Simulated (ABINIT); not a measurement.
## One-shot and iterated GW across 7 crystals

Aim: the change of gap from eigenvalue and quasiparticle self-consistency over a set of crystals.

Gaps and energies not marked as measured are computed: ABINIT 10.8.3, plane waves, norm-conserving files.

## 1. Method

Loops that did not settle are left out of this table. Each loop was run until the gap settled to 0.01 to 0.02 eV. evGW0 updates the levels in G alone, evGW those in G and W, QSGW levels and orbitals. Where a scheme ran at other bands or cutoff, its change from its own G0W0 step is added to the G0W0 column.

One of the inputs, for TaAgO3 (Pm-3m):

```
acell 3*1.0 Angstrom
rprim 
  3.999370000000 0.000000000000 0.000000000000
  0.000000000000 3.999370000000 0.000000000000
  0.000000000000 0.000000000000 3.999370000000
ntypat 3
znucl 73 47 8
natom 5
typat 1 2 3 3 3
xred 
  0.000000000000 0.000000000000 0.000000000000
  0.500000000000 0.500000000000 0.500000000000
  0.000000000000 0.000000000000 0.500000000000
  0.000000000000 0.500000000000 0.000000000000
  0.500000000000 0.000000000000 0.000000000000
pp_dirpath "pseudos"
pseudos "Ta.upf, Ag.upf, O.upf"
ecut 37
ngkpt 2 2 2
nshiftk 1
shiftk 0 0 0
kptopt 1
chksymbreak 0
istwfk *1
occopt 1
irdwfk 1
optdriver 4
nband 51
gwcalctyp 0
ecutsigx 37
symsigma 1
nkptgw 3
kptgw 
  0.5000000000 0.5000000000 0.0000000000
  0.0000000000 0.0000000000 0.0000000000
  0.5000000000 0.0000000000 0.0000000000
bdgw 
  23 27
  23 29
  24 28
ecuteps 3.2
irdscr 1
ppmodel 1
indata_prefix "in"
outdata_prefix "out"
tmpdata_prefix "tmp"
```

## 2. The crystals

| crystal | space group | atoms | Å³/atom | start | mesh | bands | screening cutoff (eV) |
| --- | --- | --- | --- | --- | --- | --- | --- |
| TaAgO3 (Pm-3m) | Pm-3m | 5 | 12.8 | PBEsol | 2×2×2 | 51 | 87.1 |
| CsCaH3 (Pm-3m) | Pm-3m | 5 | 19.7 | LDA | 2×2×2 | 51 | 87.1 |
| In2S3 (R-3c) | R-3c | 10 | 21.8 | PBEsol | 2×2×2 | 185 | 87.1 |
| LiHF2 (C2/m) | C2/m | 4 | 8.2 | PBEsol | 4×4×2 | 22 | 87.1 |
| LiCl (Fm-3m) | Fm-3m | 2 | 17.0 | PBE | 4×4×4 | 161 | 217.7 |
| Mg2Si (Fm-3m) | Fm-3m | 3 | 21.3 | PBE | 4×4×4 | 157 | 163.3 |
| SnO2 (Cassiterite) | P4_2/mnm | 6 | 11.9 | PBE | 2×2×4 | 63 | 87.1 |

## 3. Gaps on the mesh

In eV.

| crystal | start | G0W0 | evGW0 | evGW | QSGW |
| --- | --- | --- | --- | --- | --- |
| TaAgO3 (Pm-3m) | 1.59 | 2.45 | - | - | 2.93 |
| CsCaH3 (Pm-3m) | 2.81 | 5.05 | 5.45 | 6.13 | 6.00 |
| In2S3 (R-3c) | 0.62 | 1.63 | 1.74 | 1.86 | 1.86 |
| LiHF2 (C2/m) | 8.41 | 12.98 | - | - | 14.54 |
| LiCl (Fm-3m) | 6.28 | 8.98 | 9.41 | 10.12 | 10.17 |
| Mg2Si (Fm-3m) | 0.20 | 0.63 | 0.69 | 0.76 | 0.75 |
| SnO2 (Cassiterite) | 1.28 | 2.88 | 3.10 | 3.57 | 3.73 |

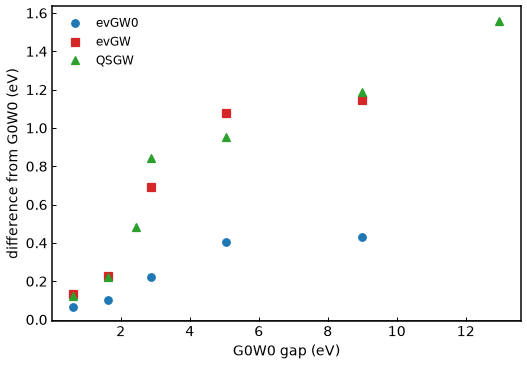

Each treatment against G0W0.

## 4. Differences

| treatment | crystals | mean change from G0W0 (eV) | least | most | mean change (% of the gap) |
| --- | --- | --- | --- | --- | --- |
| evGW0 | 5 | +0.25 | +0.07 | +0.43 | +7 |
| evGW | 5 | +0.66 | +0.14 | +1.14 | +19 |
| QSGW | 7 | +0.77 | +0.12 | +1.56 | +18 |

## 5. Results

```json
{
 "crystals": "7",
 "nearest to G0W0": "evGW0, +0.25 eV on average",
 "farthest from G0W0": "QSGW, +0.77 eV on average"
}
```

In words: Against G0W0 the mean changes are +0.25 eV (evGW0), +0.66 eV (evGW) and +0.77 eV (QSGW). Updating W usually weakens the screening, since the gap it sees is wider. Relative to its gap, SnO2 (Cassiterite) responds most to QSGW: +0.84 eV on 2.88 eV. For evGW0 the change grows with the gap (correlation 0.93). For evGW the change grows with the gap (correlation 0.90). Vertex terms are left out. For TaAgO3: a d shell, filled or nearly so, lies near the gap. One-shot GW converges very slowly in bands there, not always from below, and on a semilocal start the gap tends to come out low; starts rich in exact exchange can overshoot instead. For CsCaH3, In2S3, SnO2 and TaAgO3: the many-body steps are scalar-relativistic: spin-orbit coupling is not in them. For CsCaH3 and TaAgO3: this is the ideal cubic cell; many perovskites, halides above all, are cubic only on average, and local tilts or off-centring can widen the gap. In the updated screening the q = 0 part is built from Kohn-Sham bands under a rigid shift, the other q from the quasiparticle levels.

Wall times in the study that this comes from, which may hold more runs than are used here (ABINIT), on shared hosts:

| run | level | formula | atoms | k-mesh | cutoff | bands | screening cutoff | frequencies | hardware | runs | wall time |
| --- | --- | --- | --- | --- | --- | --- | --- | --- | --- | --- | --- |
| SCF | PBE | SnO2 | 6 | 4×4×6 | 42 Ha | – | – | – | 8 MPI ranks of Arm Neoverse V2 | 1 | 35 s |
| states at fixed density | PBE | SnO2 | 6 | 4×4×4 | 42 Ha | 89 | – | – | 8 MPI ranks of Arm Neoverse V2 | 1 | 44 s |
| screening | PBE | SnO2 | 6 | 4×4×4 | 42 Ha | 81 | 3.9 Ha | plasmon pole | 8 MPI ranks of Arm Neoverse V2 | 1 | 79 s |
| G0W0 self-energy | PBE | SnO2 | 6 | 4×4×4 | 42 Ha | 81 | 3.9 Ha | plasmon pole | 8 MPI ranks of Arm Neoverse V2 | 1 | 4.5 s |
| evGW0 self-energy, one cycle | PBE | SnO2 | 6 | 4×4×4 | 42 Ha | 81 | 3.9 Ha | plasmon pole | 8 MPI ranks of Arm Neoverse V2 | 3 | 3.6 min each |
| screening, one cycle | PBE | SnO2 | 6 | 4×4×4 | 42 Ha | 81 | 3.9 Ha | plasmon pole | 8 MPI ranks of Arm Neoverse V2 | 6 | 20 to 57 s each |
| evGW self-energy, one cycle | PBE | SnO2 | 6 | 4×4×4 | 42 Ha | 81 | 3.9 Ha | plasmon pole | 8 MPI ranks of Arm Neoverse V2 | 3 | 3.5 to 3.6 min each |
| SCF | PBE | SnO2; Mg2Si; LiCl | 2 to 6 | 4×4×6 to 8×8×8 | 33 Ha to 42 Ha | – | – | – | 4 MPI ranks of Arm Neoverse V1 | 3 | 6.3 to 70 s each |
| states at fixed density | PBE | SnO2; Mg2Si; LiCl | 2 to 6 | 4×4×4 | 33 Ha to 42 Ha | 89 to 264 | – | – | 4 MPI ranks of Arm Neoverse V1 | 3 | 17 s to 2.5 min each |
| screening | PBE | SnO2; Mg2Si; LiCl | 2 to 6 | 4×4×4 | 33 Ha to 42 Ha | 81 to 256 | 3.9 Ha to 9.6 Ha | plasmon pole | 4 MPI ranks of Arm Neoverse V1 | 3 | 34 s to 2.7 min each |
| G0W0 self-energy | PBE | SnO2; Mg2Si; LiCl | 2 to 6 | 4×4×4 | 33 Ha to 42 Ha | 81 to 256 | 3.9 Ha to 9.6 Ha | plasmon pole | 4 MPI ranks of Arm Neoverse V1 | 3 | 7.6 to 58 s each |
| evGW0 self-energy, one cycle | PBE | SnO2; Mg2Si; LiCl | 2 to 6 | 4×4×4 | 33 Ha to 42 Ha | 81 to 256 | 3.9 Ha to 9.6 Ha | plasmon pole | 4 MPI ranks of Arm Neoverse V1 | 11 | 8.2 to 10 min each |
| screening, one cycle | PBE | SnO2; Mg2Si; LiCl | 2 to 6 | 4×4×4 | 33 Ha to 42 Ha | 81 to 256 | 3.9 Ha to 9.6 Ha | plasmon pole | 4 MPI ranks of Arm Neoverse V1 | 16 | 5.3 s to 2.4 min each |
| evGW self-energy, one cycle | PBE | SnO2; Mg2Si; LiCl | 2 to 6 | 4×4×4 | 33 Ha to 42 Ha | 81 to 256 | 3.9 Ha to 9.6 Ha | plasmon pole | 4 MPI ranks of Arm Neoverse V1 | 8 | 8.2 to 10 min each |
| SCF | PBE | SnO2 | 6 | 4×4×6 | 42 Ha | – | – | – | 8 MPI ranks of Arm Neoverse V1 | 1 | 38 s |
| states at fixed density | PBE | SnO2 | 6 | 2×2×4 | 42 Ha | 69 | – | – | 8 MPI ranks of Arm Neoverse V1 | 1 | 22 s |
| screening | PBE | SnO2 | 6 | 2×2×4 | 42 Ha | 63 | 3.2 Ha | plasmon pole | 8 MPI ranks of Arm Neoverse V1 | 1 | 15 s |
| G0W0 self-energy | PBE | SnO2 | 6 | 2×2×4 | 42 Ha | 63 | 3.2 Ha | plasmon pole | 8 MPI ranks of Arm Neoverse V1 | 1 | 3.5 s |
| QSGW self-energy, one cycle | PBE | SnO2 | 6 | 2×2×4 | 42 Ha | 63 | 3.2 Ha | plasmon pole | 8 MPI ranks of Arm Neoverse V1 | 5 | 34 to 35 s each |
| screening, one cycle | PBE | SnO2 | 6 | 2×2×4 | 42 Ha | 63 | 3.2 Ha | plasmon pole | 8 MPI ranks of Arm Neoverse V1 | 8 | 8.4 to 9.7 s each |
| bands | PBE | Mg2Si; LiCl | 2 to 3 | – | 33 Ha to 38 Ha | – | – | – | 4 MPI ranks of Arm Neoverse V1 | 2 | 5.8 to 17 s each |
| SCF | PBE | Mg2Si | 3 | 6×6×6 | 38 Ha | – | – | – | 4 MPI ranks of Intel Xeon 6975P-C (Granite Rapids) | 1 | 9.4 s |
| bands | PBE | Mg2Si | 3 | – | 38 Ha | – | – | – | 4 MPI ranks of Intel Xeon 6975P-C (Granite Rapids) | 1 | 13 s |
| states at fixed density | PBE | Mg2Si | 3 | 4×4×4 | 38 Ha | 165 | – | – | 4 MPI ranks of Intel Xeon 6975P-C (Granite Rapids) | 1 | 2.5 min |
| screening | PBE | Mg2Si | 3 | 4×4×4 | 38 Ha | 157 | 6 Ha | plasmon pole | 4 MPI ranks of Intel Xeon 6975P-C (Granite Rapids) | 1 | 86 s |
| G0W0 self-energy | PBE | Mg2Si | 3 | 4×4×4 | 38 Ha | 157 | 6 Ha | plasmon pole | 4 MPI ranks of Intel Xeon 6975P-C (Granite Rapids) | 1 | 27 s |
| QSGW self-energy, one cycle | PBE | Mg2Si | 3 | 4×4×4 | 38 Ha | 157 | 6 Ha | plasmon pole | 4 MPI ranks of Intel Xeon 6975P-C (Granite Rapids) | 6 | 8 to 8.4 min each |
| screening, one cycle | PBE | Mg2Si | 3 | 4×4×4 | 38 Ha | 157 | 6 Ha | plasmon pole | 4 MPI ranks of Intel Xeon 6975P-C (Granite Rapids) | 10 | 13 to 77 s each |
| SCF | PBE | LiCl | 2 | 8×8×8 | 33 Ha | – | – | – | 4 MPI ranks of Intel Xeon Platinum 8259CL at 2.50GHz (Skylake/Cascade Lake) | 1 | 15 s |
| bands | PBE | LiCl | 2 | – | 33 Ha | – | – | – | 4 MPI ranks of Intel Xeon Platinum 8259CL at 2.50GHz (Skylake/Cascade Lake) | 1 | 14 s |
| states at fixed density | PBE | LiCl | 2 | 4×4×4 | 33 Ha | 264 | – | – | 4 MPI ranks of Intel Xeon Platinum 8259CL at 2.50GHz (Skylake/Cascade Lake) | 1 | 28 s |
| screening | PBE | LiCl | 2 | 4×4×4 | 33 Ha | 256 | 9.6 Ha | plasmon pole | 4 MPI ranks of Intel Xeon Platinum 8259CL at 2.50GHz (Skylake/Cascade Lake) | 1 | 87 s |
| G0W0 self-energy | PBE | LiCl | 2 | 4×4×4 | 33 Ha | 256 | 9.6 Ha | plasmon pole | 4 MPI ranks of Intel Xeon Platinum 8259CL at 2.50GHz (Skylake/Cascade Lake) | 1 | 49 s |
| evGW0 self-energy, one cycle | PBE | LiCl | 2 | 4×4×4 | 33 Ha | 256 | 9.6 Ha | plasmon pole | 4 MPI ranks of Intel Xeon Platinum 8259CL at 2.50GHz (Skylake/Cascade Lake) | 4 | 12 to 15 min each |
| screening, one cycle | PBE | LiCl | 2 | 4×4×4 | 33 Ha | 256 | 9.6 Ha | plasmon pole | 4 MPI ranks of Intel Xeon Platinum 8259CL at 2.50GHz (Skylake/Cascade Lake) | 6 | 7.6 to 85 s each |
| evGW self-energy, one cycle | PBE | LiCl | 2 | 4×4×4 | 33 Ha | 256 | 9.6 Ha | plasmon pole | 4 MPI ranks of Intel Xeon Platinum 8259CL at 2.50GHz (Skylake/Cascade Lake) | 3 | 15 to 17 min each |
| SCF | PBE | LiCl | 2 | 8×8×8 | 33 Ha | – | – | – | 4 MPI ranks of AMD EPYC 7571 | 1 | 15 s |
| bands | PBE | LiCl | 2 | – | 33 Ha | – | – | – | 4 MPI ranks of AMD EPYC 7571 | 1 | 17 s |
| states at fixed density | PBE | LiCl | 2 | 4×4×4 | 33 Ha | 169 | – | – | 4 MPI ranks of AMD EPYC 7571 | 1 | 28 s |
| screening | PBE | LiCl | 2 | 4×4×4 | 33 Ha | 161 | 8 Ha | plasmon pole | 4 MPI ranks of AMD EPYC 7571 | 1 | 43 s |
| G0W0 self-energy | PBE | LiCl | 2 | 4×4×4 | 33 Ha | 161 | 8 Ha | plasmon pole | 4 MPI ranks of AMD EPYC 7571 | 1 | 17 s |
| QSGW self-energy, one cycle | PBE | LiCl | 2 | 4×4×4 | 33 Ha | 161 | 8 Ha | plasmon pole | 4 MPI ranks of AMD EPYC 7571 | 8 | 8.5 to 16 min each |
| screening, one cycle | PBE | LiCl | 2 | 4×4×4 | 33 Ha | 161 | 8 Ha | plasmon pole | 4 MPI ranks of AMD EPYC 7571 | 14 | 7.3 to 53 s each |
| SCF | PBEsol | LiHF2; TaAgO3 | 4 to 5 | 6×6×6 to 8×8×6 | 36 Ha to 37 Ha | – | – | – | 4 MPI ranks of Arm Neoverse V1 | 2 | 29 to 46 s each |
| bands | PBEsol | LiHF2; TaAgO3 | 4 to 5 | – | 36 Ha to 37 Ha | – | – | – | 4 MPI ranks of Arm Neoverse V1 | 2 | 8.9 to 52 s each |
| states at fixed density | PBEsol | LiHF2; TaAgO3 | 4 to 5 | 2×2×2 to 4×4×2 | 36 Ha to 37 Ha | 26 to 55 | – | – | 4 MPI ranks of Arm Neoverse V1 | 2 | 4.5 to 10 s each |
| screening | PBEsol | LiHF2; TaAgO3 | 4 to 5 | 2×2×2 to 4×4×2 | 36 Ha to 37 Ha | 22 to 51 | 3.2 Ha | plasmon pole | 4 MPI ranks of Arm Neoverse V1 | 2 | 4.5 to 7.2 s each |
| G0W0 self-energy | PBEsol | LiHF2; TaAgO3 | 4 to 5 | 2×2×2 to 4×4×2 | 36 Ha to 37 Ha | 22 to 51 | 3.2 Ha | plasmon pole | 4 MPI ranks of Arm Neoverse V1 | 2 | 2.6 to 5.6 s each |
| QSGW self-energy, one cycle | PBEsol | LiHF2; TaAgO3 | 4 to 5 | 2×2×2 to 4×4×2 | 36 Ha to 37 Ha | 22 to 51 | 3.2 Ha | plasmon pole | 4 MPI ranks of Arm Neoverse V1 | 12 | 15 to 18 s each |
| screening, one cycle | PBEsol | LiHF2; TaAgO3 | 4 to 5 | 2×2×2 to 4×4×2 | 36 Ha to 37 Ha | 22 to 51 | 3.2 Ha | plasmon pole | 4 MPI ranks of Arm Neoverse V1 | 19 | 2.8 to 6.4 s each |
| SCF | PBEsol | In2S3 | 10 | 4×4×4 | 33 Ha | – | – | – | 8 MPI ranks of AMD EPYC 9R45 (Zen 5) | 1 | 87 s |
| bands | PBEsol | In2S3 | 10 | – | 33 Ha | – | – | – | 8 MPI ranks of AMD EPYC 9R45 (Zen 5) | 1 | 88 s |
| states at fixed density | PBEsol | In2S3 | 10 | 2×2×2 | 33 Ha | 288 | – | – | 8 MPI ranks of AMD EPYC 9R45 (Zen 5) | 1 | 2.8 min |
| screening | PBEsol | In2S3 | 10 | 2×2×2 | 33 Ha | 262 | 3.9 Ha | plasmon pole | 8 MPI ranks of AMD EPYC 9R45 (Zen 5) | 1 | 99 s |
| G0W0 self-energy | PBEsol | In2S3 | 10 | 2×2×2 | 33 Ha | 262 | 3.9 Ha | plasmon pole | 8 MPI ranks of AMD EPYC 9R45 (Zen 5) | 1 | 16 s |
| evGW0 self-energy, one cycle | PBEsol | In2S3 | 10 | 2×2×2 | 33 Ha | 262 | 3.9 Ha | plasmon pole | 8 MPI ranks of AMD EPYC 9R45 (Zen 5) | 4 | 3.1 to 3.3 min each |
| screening, one cycle | PBEsol | In2S3 | 10 | 2×2×2 | 33 Ha | 262 | 3.9 Ha | plasmon pole | 8 MPI ranks of AMD EPYC 9R45 (Zen 5) | 4 | 33 to 81 s each |
| evGW self-energy, one cycle | PBEsol | In2S3 | 10 | 2×2×2 | 33 Ha | 262 | 3.9 Ha | plasmon pole | 8 MPI ranks of AMD EPYC 9R45 (Zen 5) | 2 | 3.2 to 3.4 min each |
| SCF | PBEsol | In2S3 | 10 | 4×4×4 | 33 Ha | – | – | – | 8 MPI ranks of Arm Neoverse N1 | 1 | 4 min |
| bands | PBEsol | In2S3 | 10 | – | 33 Ha | – | – | – | 8 MPI ranks of Arm Neoverse N1 | 1 | 3.1 min |
| states at fixed density | PBEsol | In2S3 | 10 | 2×2×2 | 33 Ha | 203 | – | – | 4 MPI ranks × 2 threads of Arm Neoverse N1 | 1 | 3.1 min |
| screening | PBEsol | In2S3 | 10 | 2×2×2 | 33 Ha | 185 | 3.2 Ha | plasmon pole | 8 MPI ranks of Arm Neoverse N1 | 1 | 4 min |
| G0W0 self-energy | PBEsol | In2S3 | 10 | 2×2×2 | 33 Ha | 185 | 3.2 Ha | plasmon pole | 8 MPI ranks of Arm Neoverse N1 | 1 | 26 s |
| QSGW self-energy, one cycle | PBEsol | In2S3 | 10 | 2×2×2 | 33 Ha | 185 | 3.2 Ha | plasmon pole | 8 MPI ranks of Arm Neoverse N1 | 7 | 4.2 to 5.3 min each |
| screening, one cycle | PBEsol | In2S3 | 10 | 2×2×2 | 33 Ha | 185 | 3.2 Ha | plasmon pole | 8 MPI ranks of Arm Neoverse N1 | 12 | 65 s to 2.4 min each |
| SCF | LDA | CsCaH3 | 5 | 4×4×4 | 31 Ha | – | – | – | 4 MPI ranks of Arm Neoverse V2 | 2 | 11 to 12 s each |
| bands | LDA | CsCaH3 | 5 | – | 31 Ha | – | – | – | 4 MPI ranks of Arm Neoverse V2 | 2 | 29 to 32 s each |
| states at fixed density | LDA | CsCaH3 | 5 | 2×2×2 | 31 Ha | 55 to 82 | – | – | 4 MPI ranks of Arm Neoverse V2 | 2 | 10 to 22 s each |
| screening | LDA | CsCaH3 | 5 | 2×2×2 | 31 Ha | 51 to 76 | 3.2 Ha to 3.9 Ha | plasmon pole | 4 MPI ranks of Arm Neoverse V2 | 2 | 4.9 to 6 s each |
| G0W0 self-energy | LDA | CsCaH3 | 5 | 2×2×2 | 31 Ha | 51 to 76 | 3.2 Ha to 3.9 Ha | plasmon pole | 4 MPI ranks of Arm Neoverse V2 | 2 | 4 to 5.3 s each |
| evGW0 self-energy, one cycle | LDA | CsCaH3 | 5 | 2×2×2 | 31 Ha | 76 | 3.9 Ha | plasmon pole | 4 MPI ranks of Arm Neoverse V2 | 3 | 22 to 23 s each |
| screening, one cycle | LDA | CsCaH3 | 5 | 2×2×2 | 31 Ha | 51 to 76 | 3.2 Ha to 3.9 Ha | plasmon pole | 4 MPI ranks of Arm Neoverse V2 | 19 | 3.3 to 5 s each |
| evGW self-energy, one cycle | LDA | CsCaH3 | 5 | 2×2×2 | 31 Ha | 76 | 3.9 Ha | plasmon pole | 4 MPI ranks of Arm Neoverse V2 | 4 | 22 s each |
| QSGW self-energy, one cycle | LDA | CsCaH3 | 5 | 2×2×2 | 31 Ha | 51 | 3.2 Ha | plasmon pole | 4 MPI ranks of Arm Neoverse V2 | 7 | 10 to 11 s each |

Each time is that of one step. Some steps read the files of earlier runs, which need not all be listed here.

[Logs are printed without paths, hosts, clocks, repeated set-up lines and the standing remarks that a program may print on its own settings, such as how far it seeks lower states.]

[Left out beforehand: crystals with runaway screening, known faults of the files or negative or very small gaps, and measured values struck by readers.]

[Hosts, paths, dates, database ids (printed as entryN), source tags and the programs' standing remarks are cut or masked in the printed files.]
